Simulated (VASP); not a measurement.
**MnS: cell size against the level of theory**

Aim: relax MnS at several levels and hold each cell against experiment. The levels: LDA, PBEsol, PBE, r2SCAN, PBE + D3(BJ), r2SCAN + rVV10, revPBE + D3(BJ) and PBE + D4. LASPH is on for some levels and off for others; the table marks which. The start is a cell from a database of measured crystal structures.

Method: LDA, spin-polarised from a ferromagnetic start (one magnetic atom a cell); plane waves and PAW (Mn_pv, S), in the first sound run; inputs show where later runs differ, in VASP 6.6.1.

**What experiment says.**

For MnS, rock salt (single crystal, x = 0, 300 K), “Single-Crystal and Powder Neutron Diffraction Study of FeXMn1-XS Solid Solutions” (2011, arxiv:1108.4537) gives, by X-ray diffraction: lattice constant a (cubic cell parameter) 5.224 Å.

The database entry behind the starting cell differs from later determinations by our own check (an axis about 0.2 % short against later determinations), so it need not match the best structure at ambient conditions.

## (1) Set-up

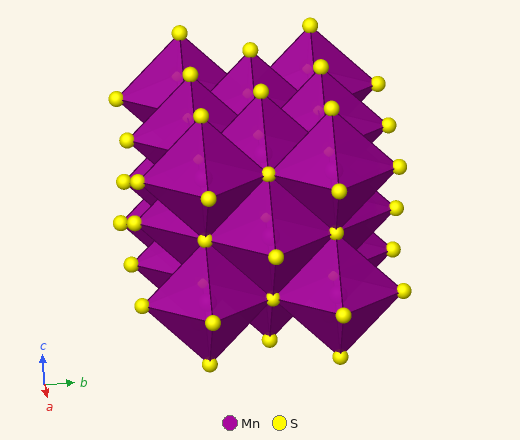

Start, viewed slightly off an axis; manganese purple, sulfur yellow. 2×1×1 cells are drawn. This picture shows the conventional cell, with its axes. Some periodic images of atoms are drawn too.

## (2) Relaxation with LDA

The start need not lie at this functional's minimum. ISIF = 3 frees volume, shape and positions, and EDIFFG sets the threshold on forces and stress at which the search stops. LDA, the lowest rung, knows the local density alone.

The input, INCAR:

```
SYSTEM = MnS
PREC = Accurate
ENCUT = 520
EDIFF = 1E-06
NELM = 100
ISMEAR = -1
SIGMA = 0.05
LREAL = .FALSE.
ALGO = Normal
GGA = CA
NBANDS = 16
ISPIN = 2
MAGMOM = 4 0
LMAXMIX = 4
LORBIT = 11
LWAVE = .FALSE.
LCHARG = .FALSE.
KPAR = 2
IBRION = 2
NSW = 60
ISIF = 3
EDIFFG = -0.01
```

The input, POSCAR:

```
MnS
1.0
    0.0000000000      2.6045000000      2.6045000000
    2.6045000000      0.0000000000      2.6045000000
    2.6045000000      2.6045000000      0.0000000000
Mn S
1 1
Direct
    0.0000000000      0.0000000000      0.0000000000
    0.5000000000      0.5000000000      0.5000000000
```

The input, KPOINTS:

```
Automatic mesh
0
Gamma
7 7 7
0 0 0
```

PAW data sets: Mn_pv and S (PBE family, release 64).

Launch:

```bash
mpirun -np 2 vasp_std
```

Log:

```text
[banner, memory and clock lines left out]
running    2 mpi-ranks, on    1 nodes
 distrk:  each k-point on    1 cores,    2 groups
 distr:  one band on    1 cores,    1 groups

 POSCAR found type information on POSCAR MnS
 POSCAR found :  2 types and       2 ions
|                                                                             |
|               ----> ADVICE to this user running VASP <----                  |
|                                                                             |
|     You enforced a specific xc type in the INCAR file but a different       |
|     [... a line on the potential file left out ...]
|     I HOPE YOU KNOW WHAT YOU ARE DOING!                                     |
|                                                                             |

 LDA part: xc-table for (Slater(with rela. corr.)+CA(PZ))
 , standard interpolation
 POSCAR, INCAR and KPOINTS ok, starting setup
 FFT: planning ... GRIDC
 FFT: planning ... GRID_SOFT
 FFT: planning ... GRID
 WAVECAR not read
 entering main loop
       N       E                     dE             d eps       ncg     rms          rms(c)
DAV:   1     0.142783044401E+03    0.14278E+03   -0.10757E+04  1296   0.123E+03
DAV:   2    -0.100525485204E+02   -0.15284E+03   -0.14565E+03  1472   0.328E+02
DAV:   3    -0.162377445768E+02   -0.61852E+01   -0.61442E+01  1544   0.723E+01
DAV:   4    -0.163122695573E+02   -0.74525E-01   -0.74513E-01  1520   0.818E+00
DAV:   5    -0.163137784528E+02   -0.15089E-02   -0.15089E-02  1584   0.119E+00    0.111E+01
DAV:   6    -0.152227209161E+02    0.10911E+01   -0.89953E+00  1312   0.370E+01    0.104E+01
DAV:   7    -0.150252065088E+02    0.19751E+00   -0.12487E+00  1288   0.178E+01    0.535E+00
DAV:   8    -0.150259756464E+02   -0.76914E-03   -0.50405E-02  1352   0.203E+00    0.307E+00
DAV:   9    -0.150143517221E+02    0.11624E-01   -0.18758E-02  1632   0.155E+00    0.812E-01
DAV:  10    -0.150182002606E+02   -0.38485E-02   -0.76361E-03  1352   0.988E-01    0.128E-01
DAV:  11    -0.150180296315E+02    0.17063E-03   -0.92003E-04  1432   0.198E-01    0.932E-02
DAV:  12    -0.150180366966E+02   -0.70651E-05   -0.11812E-04  1416   0.101E-01    0.651E-02
DAV:  13    -0.150180335143E+02    0.31823E-05   -0.10179E-05  1536   0.418E-02    0.454E-02
DAV:  14    -0.150180393410E+02   -0.58268E-05   -0.53692E-06  1440   0.284E-02    0.690E-03
DAV:  15    -0.150180393979E+02   -0.56879E-07   -0.49601E-07   640   0.605E-03
   1 F= -.15018039E+02 E0= -.15013727E+02  d E =-.150180E+02  mag=     4.5399
 curvature:   0.00 expect dE= 0.000E+00 dE for cont linesearch  0.000E+00
 trial: gam= 0.00000 g(F)=  0.167E-60 g(S)=  0.490E+00 ort = 0.000E+00 (trialstep = 0.100E+01)
 search vector abs. value=  0.490E+00
 bond charge predicted
       N       E                     dE             d eps       ncg     rms          rms(c)
DAV:   1    -0.275296808758E+02   -0.12512E+02   -0.15501E+02  1280   0.163E+02    0.366E+01
DAV:   2    -0.223521521544E+02    0.51775E+01   -0.88592E+01  1280   0.118E+02    0.266E+01
DAV:   3    -0.158253752846E+02    0.65268E+01   -0.62067E+01  1304   0.814E+01    0.132E+01
DAV:   4    -0.152447051586E+02    0.58067E+00   -0.49127E+00  1296   0.205E+01    0.695E+00
DAV:   5    -0.153748305552E+02   -0.13013E+00   -0.29123E-01  1576   0.531E+00    0.328E+00
DAV:   6    -0.153672173740E+02    0.76132E-02   -0.11078E-01  1576   0.325E+00    0.147E+00
DAV:   7    -0.153613537678E+02    0.58636E-02   -0.95187E-03  1456   0.898E-01    0.755E-01
DAV:   8    -0.153605308375E+02    0.82293E-03   -0.13262E-03  1416   0.427E-01    0.242E-01
DAV:   9    -0.153605692317E+02   -0.38394E-04   -0.31422E-04  1448   0.214E-01    0.158E-01
DAV:  10    -0.153605793808E+02   -0.10149E-04   -0.35610E-05  1536   0.720E-02    0.787E-02
DAV:  11    -0.153605822089E+02   -0.28281E-05   -0.33005E-05  1360   0.613E-02    0.174E-02
DAV:  12    -0.153605833925E+02   -0.11836E-05   -0.52461E-06  1256   0.164E-02    0.667E-03
DAV:  13    -0.153605834720E+02   -0.79498E-07   -0.24774E-07   640   0.382E-03
   2 F= -.15360583E+02 E0= -.15350947E+02  d E =-.342544E+00  mag=     3.5777
[...]
3 F= -.15206550E+02 E0= -.15197445E+02  d E =-.188510E+00  mag=     2.6640
[...]
4 F= -.15402764E+02 E0= -.15395846E+02  d E =-.384724E+00  mag=     3.3947
 curvature:  -0.05 expect dE=-0.823E-04 dE for cont linesearch -0.823E-04
 ZBRENT: interpolating
 opt :   1.3280  next Energy=   -15.403389 (dE=-0.385E+00)
 bond charge predicted
       N       E                     dE             d eps       ncg     rms          rms(c)
DAV:   1    -0.154276634510E+02   -0.24900E-01   -0.31845E-01  1280   0.821E+00    0.148E+00
DAV:   2    -0.154123035176E+02    0.15360E-01   -0.14047E-01  1280   0.581E+00    0.135E+00
DAV:   3    -0.154038744549E+02    0.84291E-02   -0.18109E-02  1296   0.224E+00    0.298E-01
DAV:   4    -0.154034338550E+02    0.44060E-03   -0.19210E-03  1368   0.270E-01    0.205E-01
DAV:   5    -0.154033428069E+02    0.91048E-04   -0.24250E-04  1488   0.192E-01    0.741E-02
DAV:   6    -0.154033186410E+02    0.24166E-04   -0.25269E-05  1472   0.475E-02    0.378E-02
DAV:   7    -0.154033128376E+02    0.58035E-05   -0.86130E-06  1456   0.267E-02    0.195E-02
DAV:   8    -0.154033127543E+02    0.83229E-07   -0.12504E-06   936   0.101E-02
   5 F= -.15403313E+02 E0= -.15395867E+02  d E =-.385273E+00  mag=     3.3698
 curvature:  -0.39 expect dE=-0.285E-05 dE for cont linesearch -0.285E-05
 trial: gam= 0.00000 g(F)=  0.458E-60 g(S)=  0.734E-05 ort =-0.190E-02 (trialstep = 0.107E+01)
 search vector abs. value=  0.734E-05
 reached required accuracy - stopping structural energy minimisation
```

Run time: 69 s. Hardware: 2 MPI ranks of Intel Xeon Platinum 8259CL at 2.50GHz (Skylake/Cascade Lake), shared host; peak memory 0.31 GiB.

Lines that name or quote the potential files are left out of all logs, and their timing lines are given in words.

From OUTCAR (step 2):

```text
ion  position               nearest neighbor table
   1  0.000  0.000  0.000-   2 2.60   2 2.60   2 2.60   2 2.60   2 2.60   2 2.60
   2  0.500  0.500  0.500-   1 2.60   1 2.60   1 2.60   1 2.60   1 2.60   1 2.60

  LATTYP: Found a face centered cubic cell.
 ALAT       =     5.2090000000

 Subroutine GETGRP returns: Found 48 space group operations
 (whereof 48 operations were pure point group operations)

The static configuration has the point symmetry O_h .

 Found     20 irreducible k-points:

   k-points           NKPTS =     20   k-points in BZ     NKDIM =     20   number of bands    NBANDS=     16

   dimension x,y,z NGX =    28 NGY =   28 NGZ =   28
   dimension x,y,z NGXF=    56 NGYF=   56 NGZF=   56

   ENCUT  =  520.0 eV  38.22 Ry    6.18 a.u.   6.85  6.85  6.85*2*pi/ulx,y,z

   NELECT =      19.0000    total number of electrons

 k-points in reciprocal lattice and weights: Automatic mesh
   0.00000000  0.00000000  0.00000000       0.003
   0.14285714  0.00000000  0.00000000       0.023
   0.28571429  0.00000000  0.00000000       0.023
   0.42857143  0.00000000  0.00000000       0.023
   0.14285714  0.14285714  0.00000000       0.017
   0.28571429  0.14285714  0.00000000       0.070
   0.42857143  0.14285714  0.00000000       0.070
  -0.42857143  0.14285714  0.00000000       0.070
  -0.28571429  0.14285714  0.00000000       0.070
[...]
-0.42857143  0.42857143  0.14285714       0.070
  -0.28571429  0.42857143  0.14285714       0.070

 average (electrostatic) potential at core
       1 -64.9373       2 -83.2227

 E-fermi :   9.3396

 spin component 1
 k-point     1 :       0.0000    0.0000    0.0000
  band No.  band energies     occupation
    ...
      8       6.4589      1.00000
      9       6.4589      1.00000
     10       7.3885      1.00000
     11       7.3885      1.00000
     12       7.3885      1.00000
     13      13.6435      0.00000
     14      18.9976      0.00000
     15      18.9976      0.00000
     16      18.9976      0.00000

 k-point     2 :       0.1429    0.0000    0.0000
  band No.  band energies     occupation
    ...
      8       6.5074      1.00000
      9       6.5074      1.00000
     10       7.3434      1.00000
     11       8.5869      1.00000
     12       8.5869      1.00000
     13      14.6450      0.00000
     14      17.5504      0.00000
     15      18.7866      0.00000
     16      18.7866      0.00000

 k-point     3 :       0.2857    0.0000    0.0000
  band No.  band energies     occupation
    ...
      6       4.4243      1.00000
      7       4.4243      1.00000
      8       6.9173      1.00000
      9       6.9173      1.00000
     10       7.5188      1.00000
     11      10.0673      0.00000
     12      10.0673      0.00000
     13      14.0300      0.00000
     14      17.1098      0.00000
     15      17.1098      0.00000
    ...

 k-point     4 :       0.4286    0.0000    0.0000
  band No.  band energies     occupation
    ...
      6       3.8912      1.00000
      7       3.8912      1.00000
      8       7.2899      1.00000
      9       7.2899      1.00000
     10       7.8059      1.00000
     11      11.1402      0.00000
     12      11.1402      0.00000
     13      12.7401      0.00000
     14      15.5258      0.00000
     15      15.5258      0.00000
    ...

 k-point     5 :       0.1429    0.1429    0.0000
  band No.  band energies     occupation
    ...
      8       6.1021      1.00000
      9       6.5452      1.00000
     10       7.9100      1.00000
     11       7.9100      1.00000
     12       8.5621      1.00000
     13      15.3475      0.00000
     14      17.3903      0.00000
     15      18.4591      0.00000
     16      18.8672      0.00000

 k-point     6 :       0.2857    0.1429    0.0000
  band No.  band energies     occupation
    ...
      7       4.9615      1.00000
      8       6.4048      1.00000
      9       6.9231      1.00000
     10       7.7483      1.00000
     11       8.6358      1.00000
     12       9.7777      0.00016
     13      15.6321      0.00000
     14      16.0213      0.00000
     15      17.3982      0.00000
     16      18.5184      0.00000

  Total        0.0100714      0.0100714      0.0100714      0.0000000      0.0000000      0.0000000
  in kB        0.5928862      0.5928862      0.5928862      0.0000000      0.0000000      0.0000000
  external PRESSURE =       0.5928862 kB  Pullay stress =       0.0000000 kB

  energy-cutoff  :      520.00
  volume of cell :       27.22
      direct lattice vectors                 reciprocal lattice vectors
     0.000000000  2.387441045  2.387441045    -0.209429255  0.209429255  0.209429255
     2.387441045  0.000000000  2.387441045     0.209429255 -0.209429255  0.209429255
     2.387441045  2.387441045  0.000000000     0.209429255  0.209429255 -0.209429255

 POSITION                                       TOTAL-FORCE (eV/Angst)
 -----------------------------------------------------------------------------------
      0.00000      0.00000      0.00000         0.000000      0.000000      0.000000
      2.38744      2.38744      2.38744        -0.000000      0.000000     -0.000000
 -----------------------------------------------------------------------------------
    total drift:                               -0.000000      0.000000      0.000000

  FREE ENERGIE OF THE ION-ELECTRON SYSTEM (eV)
  ---------------------------------------------------
  free  energy   TOTEN  =       -15.4033127543 eV

  energy  without entropy=      -15.3884217455  energy(sigma->0) =      -15.39586725

 reached required accuracy - stopping structural energy minimisation

 total charge
# of ion       s       p       d       tot
------------------------------------------
    1        0.276   6.255   5.176  11.708
    2        1.315   2.395   0.000   3.710
--------------------------------------------------
tot          1.591   8.650   5.176  15.418

 magnetization (x)
# of ion       s       p       d       tot
------------------------------------------
    1        0.048   0.033   3.061   3.142
    2        0.020   0.025   0.000   0.045
--------------------------------------------------
tot          0.068   0.058   3.061   3.186

[... 6 further parts left out ...]
```

The cell holds one magnetic atom, so no antiferromagnetic order fits into it. Experiment finds antiferromagnetic order in this phase (below 150 K, arxiv:1108.4537), so this ferromagnetic run describes another state. The k-mesh is coarse for a metal. The PAW data sets were made with PBE, though LDA sets exist; this is a small mismatch. After so large a change of volume the plane waves of the start cell no longer fit, so the final stress carries a basis-set error. The run keeps the 48 symmetry operations of its start, so it cannot find a distortion of lower symmetry.

Relaxation path:

```csv
step,energy less that of the first step (eV),largest force (eV/Å),pressure (GPa),volume (Å³)
1,0.0000,0.0000,-11.80,35.33
2,-0.3425,0.0000,-6.09,29.09
3,-0.1885,0.0000,19.32,23.53
4,-0.3847,0.0000,-0.87,27.45
5,-0.3853,0.0000,0.06,27.22
```

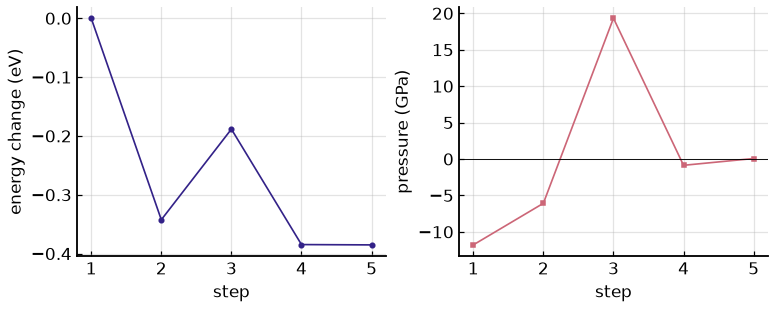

Energy and pressure along the relaxation.

```csv
"conventional cell, symmetrised",before,after,change
a (Å),5.209,4.775,-8.3 %
b (Å),5.209,4.775,-8.3 %
c (Å),5.209,4.775,-8.3 %
volume (Å³/atom),17.67,13.61,-23.0 %
```

The relaxed structure:

```xyz
2
Lattice="0.0000 2.3874 2.3874 2.3874 0.0000 2.3874 2.3874 2.3874 0.0000" Properties=species:S:1:pos:R:3 pbc="T T T"
Mn    0.0000    0.0000    0.0000
S     2.3874    2.3874    2.3874
```

Numbers from this step:

```yaml
electrons: 19
bands: 16
irreducible_k_points: 20
symmetry_operations: 48
free_energy_toten: -15.40 eV
energy_at_zero_smearing: -15.40 eV
fermi_energy: 9.340 eV
pressure: 0.05929 GPa
moment_of_the_cell_from_the_last_line_of_the_log: 3.370 μB
metallic: yes
scf_cycles_over_all_ionic_steps: 70
```

Spin moment in the PAW sphere by atom:

```csv
atom,spin moment in the PAW sphere (μB)
Mn1,3.14
S2,0.04
```

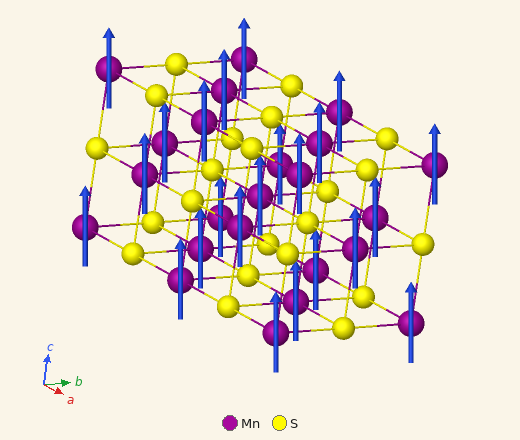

Spin moment in the PAW sphere as arrows, the longest 3.14 μB. Up and down stand for the sign. Arrows give size and sign along the axis of quantisation, drawn up and down the page. 2×1×1 conventional cells are drawn. Some periodic images of atoms are drawn too.

It ends with forces that vanish by symmetry and a pressure of 0.06 GPa. The volume lies -23.0 % from that of the database's start, which holds the thermal and zero-point expansion of its experiment. That is far more than a functional's usual error. The conventional cell has a = 4.775 Å. The largest moment is 3.14 μB.

(Continued in part 2 of 4.)

[Lines on the potential files, build, host, timing and source positions are cut from VASP's logs without a mark.]

[Logs are printed without paths, hosts, clocks, repeated set-up lines and the standing remarks that a program may print on its own settings, such as how far it seeks lower states.]

[Hosts, paths, dates, database ids (printed as entryN), source tags and the programs' standing remarks are cut or masked in the printed files.]

[A measured line is paired with the nearest computed mode of its activity, which favours agreement.]

[In band tables of VASP the shares of atoms and orbitals are scaled to a sum of 1 inside the atoms' spheres.]
